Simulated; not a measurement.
# AlAs (F-43m): thermal expansion from first principles

Aim: the lattice, expansion, heat capacity and bulk modulus of AlAs as it warms.

Measurements to reproduce:
- heat capacity C_P per formula unit 45.8 J/mol/K and bulk modulus 77 GPa near room temperature (given in “High-Throughput Prediction of Finite-Temperature Properties using the Quasi-Harmonic Approximation”, 2016, arXiv:1603.06924)

Main program and level: unnamed code; DFT LDA, scalar-relativistic, plane waves, PAW.

### 1. The starting structure

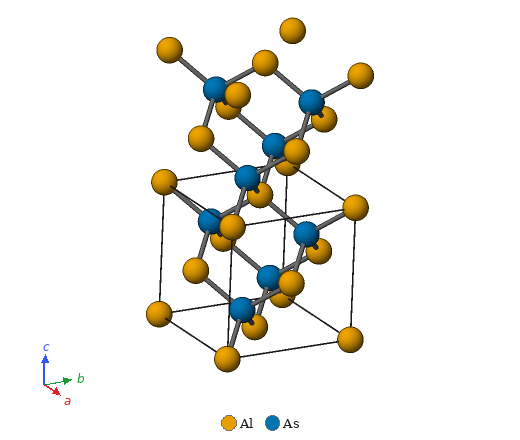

Start, viewed slightly off an axis; aluminium orange, arsenic blue. 1×1×2 cells are drawn. This picture shows the conventional cell, with its axes. Bonds to atoms that aren't drawn are left out. Some periodic images of atoms are drawn too.

### 2. A first coarse run

A cheap single point shows whether the cell is a metal or an insulator and how far it is from rest; that sets the k-mesh and the occupations of what follows.

File input.yaml:

```yaml
crystal:
  lattice:
    - [0.0, 2.8304, 2.8304]
    - [2.8304, 0.0, 2.8304]
    - [2.8304, 2.8304, 0.0]
  atoms:
    - { symbol: Al, position: [0.0, 0.0, 0.0] }
    - { symbol: As, position: [0.25, 0.25, 0.25] }
kpoints:
  mp_grid: { grid: [6, 6, 6] }
hamiltonian:
  xc: lda
scf:
  occupations: { method: gaussian, width: 0.1 }
  lower_state_search: "off"
output:
  forces: true
  stress: true
  eigenvalues: true
```

Run with:

```console
> dft run input.yaml --threads 4 --pin off --max-ram 16384MiB --backend cpu --events-out ev --progress --plain --runs-dir out
```

Numbers of over 12 decimals in the logs are rounded to 6 here.

Log:

```text
Engine: dft, aarch64-unknown-linux-gnu
Pseudopotentials: kind: paw
Pseudopotential: Al, paw, valence charge 3, recommended cutoff 420 eV (normal), Al.paw
Pseudopotential: As, paw, valence charge 15, recommended cutoff 420 eV (normal), As.paw
Functional definition: SPW92
  exchange = slater_x
  correlation = pw_c
Crystal: 2 atoms, lattice volume = 45.350 Å³
Basis set: ecut = 420 eV, 893 PW (Γ)
Bands: 13, of which v1, the nominal top of the filled ones, is band 9 counted from 1 (8 counted from 0)
Symmetry: 24 space group operations
Space group: F-43m (ITA 216), of the structure as read, at distance tolerance 3.6e-5 Å
k-points: 16 of 216 (time reversal used)
Non-local potential: Al, projectors of the file, l = 0: 2, l = 1: 2, l = 2: 1
Non-local potential: As, projectors of the file, l = 0: 2, l = 1: 2, l = 2: 3, l = 3: 1
PAW form: soft (Blöchl's): semilocal exchange-correlation on the pseudo side does not see the compensation charge
PAW frozen core: Al, regenerated for the run's functional, and the local potential with it (the file was generated under x = pbe(κ = 0.804, μ = 0.219515), c = pbe(β = 0.066725))
PAW frozen core: As, regenerated for the run's functional, and the local potential with it (the file was generated under x = pbe(κ = 0.804, μ = 0.219515), c = pbe(β = 0.066725))
PAW one-centre angular grid: Al, 110 points (default); XC on 64 Gauss nodes
PAW one-centre angular grid: As, 590 points (default); XC on 64 Gauss nodes
Initial density: superposition of atomic densities (neutral atoms: chi_scale 0, normalization atom), corrected by the library's trained network
Initial wavefunctions: pseudopotential atomic-orbital guess
Functional: x = slater, c = lda
SCF iter   1: F=—  HF=-5287.476707 eV  |F-HF|=—  |Δ(HF+E_count)|=         —  Δρ=3.90e-3  dr2=3.54e-3  ethr=1.77e-3  ⟨swp⟩=5.2  Hψ=1214  notcnv=0
preconditioner: auto → none  [insulator: Δε(μ)=1.341 eV  Ē_g=9.854 eV  σ=0.100 eV  W_gap=1.00  n_scr=14 (ndim 8)  ℏωp=15.6 eV  f_vac=0.006  D(μ)=0.00/eV (n_scr^D=0)  ε∞_Penn≈3.5]
SCF iter   2: F=—  HF=-5287.475766 eV  |F-HF|=—  |Δ(HF+E_count)|=   9.40e-4  Δρ=1.93e-3  dr2=7.91e-4  ethr=1.97e-5  ⟨swp⟩=1.4  Hψ=353  notcnv=0
SCF iter   3: F=—  HF=-5287.475659 eV  |F-HF|=—  |Δ(HF+E_count)|=   1.07e-4  Δρ=1.35e-4  dr2=8.36e-6  ethr=4.39e-6  ⟨swp⟩=1.4  Hψ=244  notcnv=0
SCF iter   4: F=—  HF=-5287.475657 eV  |F-HF|=—  |Δ(HF+E_count)|=   2.70e-6  Δρ=1.42e-5  dr2=6.59e-8  ethr=4.64e-8  ⟨swp⟩=2.0  Hψ=349  notcnv=0
iter 5 did not close the SCF: its close was put off for the readings that it lacked (scf_convergence_deferred on its scf_iter line)
SCF iter   5: F=-5287.475656 eV  HF=-5287.475656 eV  |F-HF|=4.27e-8  |Δ(HF+E_count)|=   3.41e-7  Δρ=1.03e-5  dr2=2.54e-8  ethr=3.66e-10  ⟨swp⟩=2.0  Hψ=352  notcnv=0
SCF iter   6: F=-5287.475656 eV  HF=-5287.475656 eV  |F-HF|=9.48e-9  |Δ(HF+E_count)|=   1.51e-8  Δρ=2.96e-6  dr2=5.48e-9  ethr=1.41e-10  ⟨swp⟩=2.0  Hψ=711  notcnv=0
SCF 1 converged in 6 iterations: F = -5287.475656 eV  dr2 = 5.48e-9
  greatest PAW one-centre occupation: 0.999 electrons in one spin orbital (limit 2), on the As atom at site 1 (counted from 0), in its partial waves of l = 2
SCF converged after 6 iterations
Free energy (F): -5287.475656 eV
Harris-Foulkes:  -5287.475656 eV  (|F-HF|=9.48e-9)
Internal energy: -5287.475656 eV  (E = F + TS)
E sigma→0 (E₀):  -5287.475656 eV
Fermi energy:    6.799699 eV
--- Per-component energies (eV) ---
  E_band       = -272.305807
  E_kinetic    = 127.364220
  E_local      = -2122.671832  (includes V_loc(G=0)·N_el)
  E_nonlocal   = -654.139852
  E_hartree    = 1132.046475
  E_xc         = -118.396404
  E_vxc        = -109.058343  (∫ρ·V_xc dr)
  E_paw        = -2197.473157  (= ΣΔE_a)
  E_vpaw       = 222.103522  (= ΣTr[D̂ρ^β])
  E_aug_tail   = 0.000005  (compensation charges beyond the density's cutoff)
  E_ewald      = -1456.336059
  E_core_change = 2.130947  (= ΣΔE_core)
  E_smearing   = -0.000000  (= −TS)
  E_closure    = 0.000000  (closes the sum)
  Σ components = -5287.475656   (vs F -5287.475656, Δ=0.00e0)
--- Forces (eV/Å), atoms counted from 1 ---
  atom   1  Al     0.00000000    -0.00000000     0.00000000
  atom   2  As    -0.00000000    -0.00000000     0.00000000
  max |Σ_I F_I| component: 1.90e-16 eV/Å
--- Stress (GPa, compression-positive) ---
       -1.216580      -0.000000      -0.000000
       -0.000000      -1.216580       0.000000
       -0.000000       0.000000      -1.216580
  P = ⅓ Tr σ = -1.2166 GPa (-12.166 kbar)
--- Band table (eV; the first three rows and the last of 16) ---
  k-point 0: bands = [... 5 lower, -5.7833, 6.1267, 6.1267, 6.1267, 7.9732, 10.3891, 10.3891, 10.3891]
  k-point 1: bands = [... 5 lower, -5.5169, 3.9968, 5.8652, 5.8652, 8.8152, 10.8216, 10.8216, 11.2226]
  k-point 2: bands = [... 5 lower, -4.8444, 1.6115, 5.4673, 5.4673, 8.3690, 10.9571, 10.9571, 13.4799]
  k-point 15: bands = [... 5 lower, -3.8142, 0.9288, 3.1818, 3.4325, 9.2190, 10.1660, 13.1608, 13.8765]
```

It took 0.49 s on 4 threads of Arm Neoverse V1, shared host; peak memory 0.28 GiB; 1.2 s of CPU time.

This step gave:

```yaml
pressure: -1.217 GPa
gap_on_the_k_mesh: 1.346 eV
volume_per_atom: 22.67 Å³/atom
```

The start is under -1.2 GPa at this level and looks like an insulator or semiconductor on this mesh.

### 3. Finding the static equilibrium

The vibrations must be taken about the equilibrium of this functional, not about the starting cell, so the structure is relaxed.

input.yaml, the sections that differ from step 2:

```yaml
kpoints:
  mp_grid: { grid: [8, 8, 8] }
scf:
  occupations: { method: gaussian, width: 0.02 }
  lower_state_search: "off"
relax:
  adjacent_minimum: "off"
  f_tol: 0.005
  max_steps: 80
  cell: { stress_tol: 0.05 }
# crystal, hamiltonian, output: as in step 2
```

Log:

```text
[...]
Crystal: 2 atoms, lattice volume = 45.350 Å³
Basis set: ecut = 420 eV, 893 PW (Γ)
Bands: 13, of which v1, the nominal top of the filled ones, is band 9 counted from 1 (8 counted from 0)
Symmetry: 24 space group operations
[...]
k-points: 29 of 512 (time reversal used)
[...]
SCF iter   1: F=—  HF=-5287.488110 eV  |F-HF|=—  |Δ(HF+E_count)|=         —  Δρ=4.01e-3  dr2=4.03e-3  ethr=1.77e-3  ⟨swp⟩=6.0  Hψ=2368  notcnv=0
[...]
SCF iter   6: F=-5287.487017 eV  HF=-5287.487017 eV  |F-HF|=3.37e-10  |Δ(HF+E_count)|=   3.83e-8  Δρ=2.73e-6  dr2=1.70e-9  ethr=1.67e-10  ⟨swp⟩=2.0  Hψ=1271  notcnv=0
SCF 1 converged in 6 iterations: F = -5287.487017 eV  dr2 = 1.70e-9
[...]
relax step   1: F+E_penalty+E_count = -5287.48701721 eV  Δ(F+E_penalty+E_count) = +0.000e0 eV  max|allowed force component| = 9.946e-17 eV/Å  Δτ_max = 0.0000 Å  P = -1.229 GPa  Ω = 45.350 Å³  (6 SCF iters, dr2 threshold 1.00e-7 eV, accepted)
Crystal: 2 atoms, lattice volume = 44.691 Å³
[...]
iter 1 solved again at ethr=2.09e-6 eV; its pass at ethr=3.10e-3 eV (dr2=3.76e-4 eV) is discarded
[...]
SCF iter   4: F=-5287.490044 eV  HF=-5287.490044 eV  |F-HF|=4.07e-8  |Δ(HF+E_count)|=   1.77e-6  Δρ=2.22e-5  dr2=1.36e-7  ethr=1.11e-9  ⟨swp⟩=3.2  Hψ=1598  notcnv=0
SCF 2 converged in 4 iterations: F = -5287.490044 eV  dr2 = 1.36e-7
relax step   2: F+E_penalty+E_count = -5287.49004406 eV  Δ(F+E_penalty+E_count) = -3.027e-3 eV  max|allowed force component| = 2.989e-17 eV/Å  Δτ_max = 0.0000 Å  P = -0.163 GPa  Ω = 44.691 Å³  energy of the carried Pulay correction = +1.368e-4 eV  (4 SCF iters, dr2 threshold 2.00e-7 eV, accepted)
Crystal: 2 atoms, lattice volume = 44.592 Å³
[...]
SCF iter   4: F=-5287.490114 eV  HF=-5287.490114 eV  |F-HF|=8.11e-10  |Δ(HF+E_count)|=   5.49e-8  Δρ=3.66e-6  dr2=3.58e-9  ethr=3.69e-10  ⟨swp⟩=4.0  Hψ=1135  notcnv=0
SCF 3 converged in 4 iterations: F = -5287.490114 eV  dr2 = 3.58e-9
relax step   3: F+E_penalty+E_count = -5287.49011388 eV  Δ(F+E_penalty+E_count) = -6.982e-5 eV  max|allowed force component| = 4.008e-17 eV/Å  Δτ_max = 0.0000 Å  P = +0.004 GPa  Ω = 44.592 Å³  energy of the carried Pulay correction = +1.575e-4 eV  (4 SCF iters, dr2 threshold 6.63e-8 eV, accepted)
[...]
SCF iter   5: F=-5287.489962 eV  HF=-5287.489962 eV  |F-HF|=9.09e-13  |Δ(HF+E_count)|=  2.91e-11  Δρ=4.79e-8  dr2=3.56e-13  ethr=1.00e-12  ⟨swp⟩=5.0  Hψ=1360  notcnv=0
SCF 4 converged in 5 iterations: F = -5287.489962 eV  dr2 = 3.56e-13
relax step   4: F+E_penalty+E_count = -5287.48996165 eV  Δ(F+E_penalty+E_count) = +1.522e-4 eV  max|allowed force component| = 2.371e-17 eV/Å  Δτ_max = 0.0000 Å  P = -0.000 GPa  Ω = 44.592 Å³  stress off target by 6.25e-5 GPa  SCF on the basis re-selected at this cell (its energy is not comparable with the rows above)  (5 SCF iters)
basis re-selected at this cell: Δ(F+E_penalty+E_count) = +1.522e-4 eV, ΔP = -0.005 GPa vs the last step (what re-selecting the basis moved, of the pressure what is left beyond the Pulay correction that the steps carried, after the strain that the cell walked since its last selection, with what the two solves' SCF thresholds leave and, on support functions, any second-order correction that the steps lacked; it is no m [...]
SCF converged after 5 iterations
Free energy (F): -5287.489962 eV
[...]
Internal energy: -5287.489962 eV  (E = F + TS)
E sigma→0 (E₀):  -5287.489962 eV
Fermi energy:    6.967843 eV
[...]
--- Stress (GPa, compression-positive) ---
       -0.000063       0.000000       0.000000
        0.000000      -0.000063       0.000000
        0.000000       0.000000      -0.000063
  P = ⅓ Tr σ = -0.0001 GPa (-0.001 kbar)
--- Band table (eV; the first three rows and the last of 29) ---
  k-point 0: bands = [... 5 lower, -5.6979, 6.3061, 6.3061, 6.3061, 8.2878, 10.6025, 10.6025, 10.6025]
  k-point 1: bands = [... 5 lower, -5.5427, 4.8471, 6.1435, 6.1435, 9.0571, 10.8867, 10.8867, 10.9905]
  k-point 2: bands = [... 5 lower, -5.1118, 2.8633, 5.8231, 5.8231, 8.8724, 11.2230, 11.2230, 12.7303]
  k-point 28: bands = [... 5 lower, -3.6656, 1.1726, 3.0531, 3.4215, 10.5672, 11.9653, 11.9919, 12.3132]
--- Relaxed structure (3 steps of the walk, 3 accepted, 1 SCFs on fresh bases) ---
  F+E_penalty+E_count = -5287.48996165 eV   max|allowed force component| = 2.371e-17 eV/Å   (the final SCF, on the basis selected at the relaxed cell)
  cell:  # Å, volume = 44.5917 Å³
    - [0, 2.814545, 2.814545]
    - [2.814545, 0, 2.814545]
    - [2.814545, 2.814545, 0]
  atoms:
    - { symbol: Al, position: [0, 0, 0] }
    - { symbol: As, position: [0.25, 0.25, 0.25] }
```

Elapsed: 2.5 s, on 4 threads; peak memory 0.33 GiB.

Relaxation path:

| step | energy less that of the first step (eV) | largest force component (eV/Å) | pressure (GPa) | volume (Å³) |
| --- | --- | --- | --- | --- |
| 1 | 0.0000 | 0.0000 | -1.23 | 45.35 |
| 2 | -0.0030 | 0.0000 | -0.16 | 44.69 |
| 3 | -0.0031 | 0.0000 | 0.00 | 44.59 |
| 4* | -0.0029 | 0.0000 | 0.00 | 44.59 |

Relaxation steps marked * repeat the geometry before them on a plane-wave basis chosen anew for their cell, so energy and pressure can jump there.

Forces are held to the 24 operations that the run works with; a distortion that breaks them can't arise in this run.

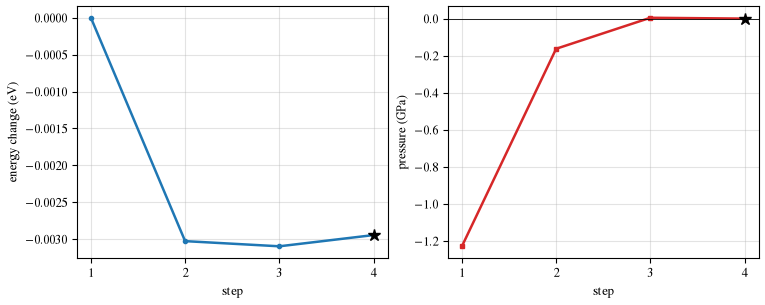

Energy and pressure along the relaxation. Stars mark steps on a basis chosen anew.

```
conventional cell, symmetrised  before  after  change
                         a (Å)   5.661  5.629  -0.6 %
                         b (Å)   5.661  5.629  -0.6 %
                         c (Å)   5.661  5.629  -0.6 %
              volume (Å³/atom)   22.67  22.30  -1.7 %
```

The relaxed structure:

```cif
data_structure
_symmetry_space_group_name_H-M 'P 1'
_symmetry_Int_Tables_number 1
_cell_length_a 3.9804
_cell_length_b 3.9804
_cell_length_c 3.9804
_cell_angle_alpha 60.000
_cell_angle_beta 60.000
_cell_angle_gamma 60.000
_cell_volume 44.59
loop_
_atom_site_label
_atom_site_type_symbol
_atom_site_fract_x
_atom_site_fract_y
_atom_site_fract_z
_atom_site_occupancy
Al1 Al 0.00000 0.00000 0.00000 1
As2 As 0.25000 0.25000 0.25000 1
```

This step gave:

* pressure: -6.25e-5 GPa
* gap on the k-mesh: 1.323 eV
* volume per atom: 22.30 Å³/atom

The relaxation ends with a pressure of 0.00 GPa.

### 4. Relaxing to small residual forces and stress

The relaxation is repeated with tighter thresholds on force and stress, since phonons are sensitive to what is left; a change of mesh or smearing in the input moves the cell too.

File input.yaml:

```yaml
crystal:
  lattice:
    - [0.0, 2.8145445165, 2.8145445165]
    - [2.8145445165, 0.0, 2.8145445165]
    - [2.8145445165, 2.8145445165, 0.0]
  atoms:
    - { symbol: Al, position: [0.0, 0.0, 0.0] }
    - { symbol: As, position: [0.25, 0.25, 0.25] }
kpoints:
  mp_grid: { grid: [8, 8, 8] }
hamiltonian:
  xc: lda
scf:
  occupations: { method: fixed }
  lower_state_search: "off"
output:
  forces: true
  stress: true
  eigenvalues: true
  write_density: true
  write_potential: true
  elf: true
  volumetric_format: npy
relax:
  adjacent_minimum: "off"
  f_tol: 0.001
  max_steps: 60
  cell: { stress_tol: 0.01 }
```

Log:

```text
[...]
Crystal: 2 atoms, lattice volume = 44.592 Å³
Basis set: ecut = 420 eV, 893 PW (Γ)
Bands: 13, of which v1, the nominal top of the filled ones, is band 9 counted from 1 (8 counted from 0)
Symmetry: 24 space group operations
[...]
k-points: 29 of 512 (time reversal used)
[...]
SCF iter   1: F=—  HF=-5287.491143 eV  |F-HF|=—  |Δ(HF+E_count)|=         —  Δρ=3.98e-3  dr2=3.74e-3  ethr=1.77e-3  ⟨swp⟩=4.8  Hψ=1941  notcnv=0  defer=50
[...]
SCF iter   6: F=-5287.489962 eV  HF=-5287.489962 eV  |F-HF|=9.74e-9  |Δ(HF+E_count)|=   8.32e-8  Δρ=2.77e-6  dr2=3.74e-9  ethr=2.21e-10  ⟨swp⟩=9.0  Hψ=2717  notcnv=0
SCF 1 converged in 6 iterations: F = -5287.489962 eV  dr2 = 3.74e-9
[...]
relax step   1: F+E_penalty+E_count = -5287.48996165 eV  Δ(F+E_penalty+E_count) = +0.000e0 eV  max|allowed force component| = 1.168e-16 eV/Å  Δτ_max = 0.0000 Å  P = -0.000 GPa  Ω = 44.592 Å³  (6 SCF iters, dr2 threshold 1.00e-7 eV, accepted)
[...]
SCF iter   5: F=-5287.489962 eV  HF=-5287.489962 eV  |F-HF|=9.09e-13  |Δ(HF+E_count)|=  3.64e-12  Δρ=3.36e-8  dr2=4.82e-13  ethr=1.00e-12  ⟨swp⟩=5.4  Hψ=2160  notcnv=0
SCF 2 converged in 5 iterations: F = -5287.489962 eV  dr2 = 4.82e-13
relax step   2: F+E_penalty+E_count = -5287.48996165 eV  Δ(F+E_penalty+E_count) = -5.607e-9 eV  max|allowed force component| = 1.087e-16 eV/Å  Δτ_max = 0.0000 Å  P = -0.000 GPa  Ω = 44.592 Å³  stress off target by 6.21e-5 GPa  SCF on the basis re-selected at this cell (its energy is not comparable with the rows above)  (5 SCF iters)
basis re-selected at this cell: Δ(F+E_penalty+E_count) = -5.607e-9 eV, ΔP = -0.000 GPa vs the last step (what re-selecting the basis moved, of the pressure what is left beyond the Pulay correction that the steps carried, after the strain that the cell walked since its last selection, with what the two solves' SCF thresholds leave and, on support functions, any second-order correction that the steps lacked; it is no m [...]
SCF converged after 5 iterations
Free energy (F): -5287.489962 eV
[...]
Internal energy: -5287.489962 eV  (E = F + TS)
E sigma→0 (E₀):  -5287.489962 eV
Fermi energy:    6.306145 eV
[...]
--- Stress (GPa, compression-positive) ---
       -0.000062      -0.000000      -0.000000
        0.000000      -0.000062       0.000000
       -0.000000       0.000000      -0.000062
  P = ⅓ Tr σ = -0.0001 GPa (-0.001 kbar)
--- Band table (eV; the first three rows and the last of 29) ---
  k-point 0: bands = [... 5 lower, -5.6979, 6.3061, 6.3061, 6.3061, 8.2878, 10.6025, 10.6025, 10.6025]
  k-point 1: bands = [... 5 lower, -5.5427, 4.8471, 6.1435, 6.1435, 9.0571, 10.8867, 10.8867, 10.9905]
  k-point 2: bands = [... 5 lower, -5.1118, 2.8633, 5.8231, 5.8231, 8.8724, 11.2230, 11.2230, 12.7303]
  k-point 28: bands = [... 5 lower, -3.6656, 1.1726, 3.0531, 3.4215, 10.5672, 11.9653, 11.9919, 12.3132]
--- Relaxed structure (1 steps of the walk, 1 accepted, 1 SCFs on fresh bases) ---
[...]
cell:  # Å, volume = 44.5917 Å³
    - [0.0, 2.8145445165, 2.8145445165]
    - [2.8145445165, 0.0, 2.8145445165]
    - [2.8145445165, 2.8145445165, 0.0]
  atoms:
    - { symbol: Al, position: [0.0, 0.0, 0.0] }
    - { symbol: As, position: [0.25, 0.25, 0.25] }
```

Wall time 1.5 s (4 threads); peak memory 0.32 GiB.

Little changed from the start: no atom moved by 0.005 Å and no cell edge by 0.1 %.

This step gave:

| Property | Result |
| --- | --- |
| pressure | -6.21e-5 GPa |

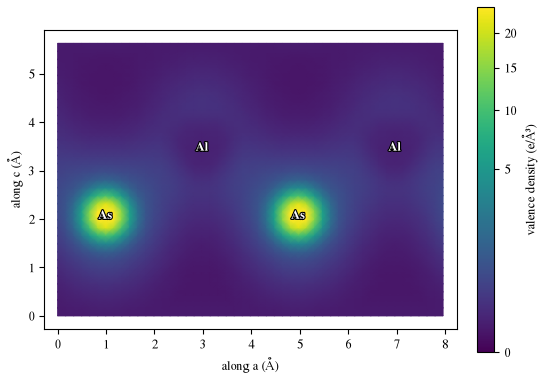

Valence density in the ac plane of a cell with a along [110], b along [-110] and c along [001] of the cube at fractional y = 0.000, with atoms of Al and As within 0.2 Å of it. It is the smooth field of the valence electrons, not physical close to the nuclei. The map starts off the cell's origin, so that atoms lie inside it. The colour scale is stretched toward low values.

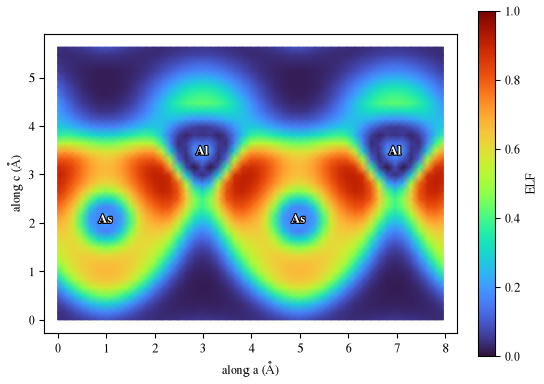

ELF in the ac plane of a cell with a along [110], b along [-110] and c along [001] of the cube at fractional y = 0.000, with atoms of Al and As within 0.2 Å of it. It is the smooth field of the valence electrons, not physical close to the nuclei. The map starts off the cell's origin, so that atoms lie inside it.

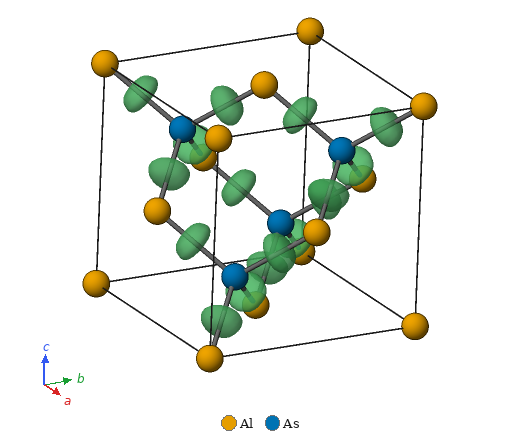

Surface of ELF = 0.83. Bonds to atoms that aren't drawn are left out.

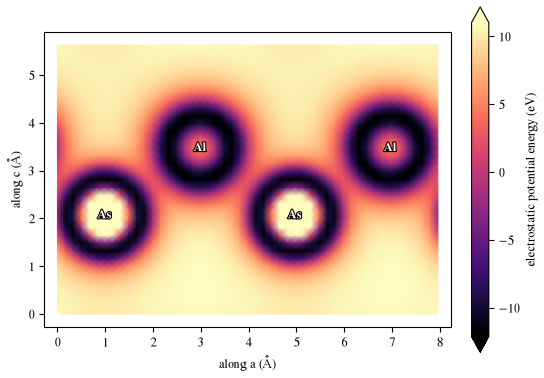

Electrostatic potential energy in the ac plane of a cell with a along [110], b along [-110] and c along [001] of the cube at fractional y = 0.000, with atoms of Al and As within 0.2 Å of it. With pseudopotentials it is smooth inside the atoms' cores, unlike the true potential. The map starts off the cell's origin, so that atoms lie inside it.

The residual pressure is -6.2e-5 GPa, small enough for phonons.

(Continued in part 2 of 4.)

[Logs are printed without paths, hosts, clocks, repeated set-up lines and the standing remarks that a program may print on its own settings, such as how far it seeks lower states.]

[Hosts, paths, dates, database ids (printed as entryN), source tags and the programs' standing remarks are cut or masked in the printed files.]

[A step with changed settings may run another functional than the one named; its input shows which.]
